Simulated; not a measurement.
# How the atoms sit in Ca₃Al₂N₄

Ca₃Al₂N₄ (space group C2/c, No. 15), a = 10.501 Å, b = 8.207 Å, c = 5.476 Å and β = 92.0°. The picture shows the structure after relaxing cell and atoms with PBEsol.

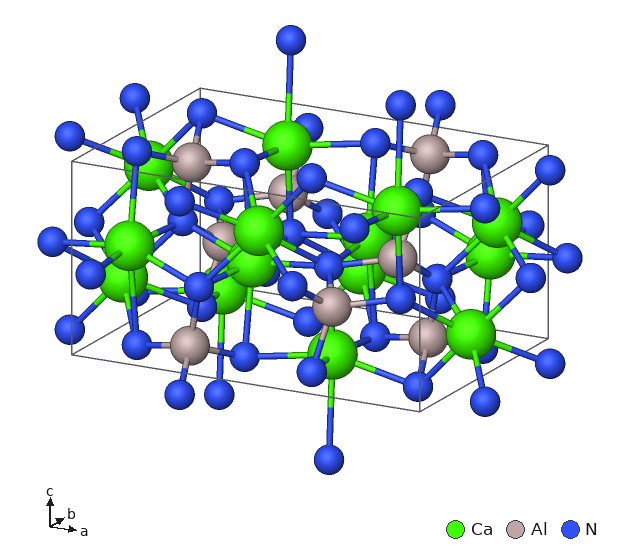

Thin lines mark the conventional cell. Atoms beyond the cell are drawn where they complete the neighbours of those inside.

## Questions

1. How many N atoms surround each Ca, and how far away?
2. How many N atoms surround each Al, and how are they arranged?

## Answers

1. Six N, 2.41–2.91 Å away.
2. Four N, at the corners of a distorted tetrahedron, 1.89–1.97 Å away.

The run says nothing on whether this crystal structure is the stable one.

The run (cell relaxation, PBEsol, Ca3Al2N4, 18 atoms, k-mesh 5×5×5, cutoff 420 eV) took 1.9 min on 2 threads of Arm Neoverse V2, shared host.
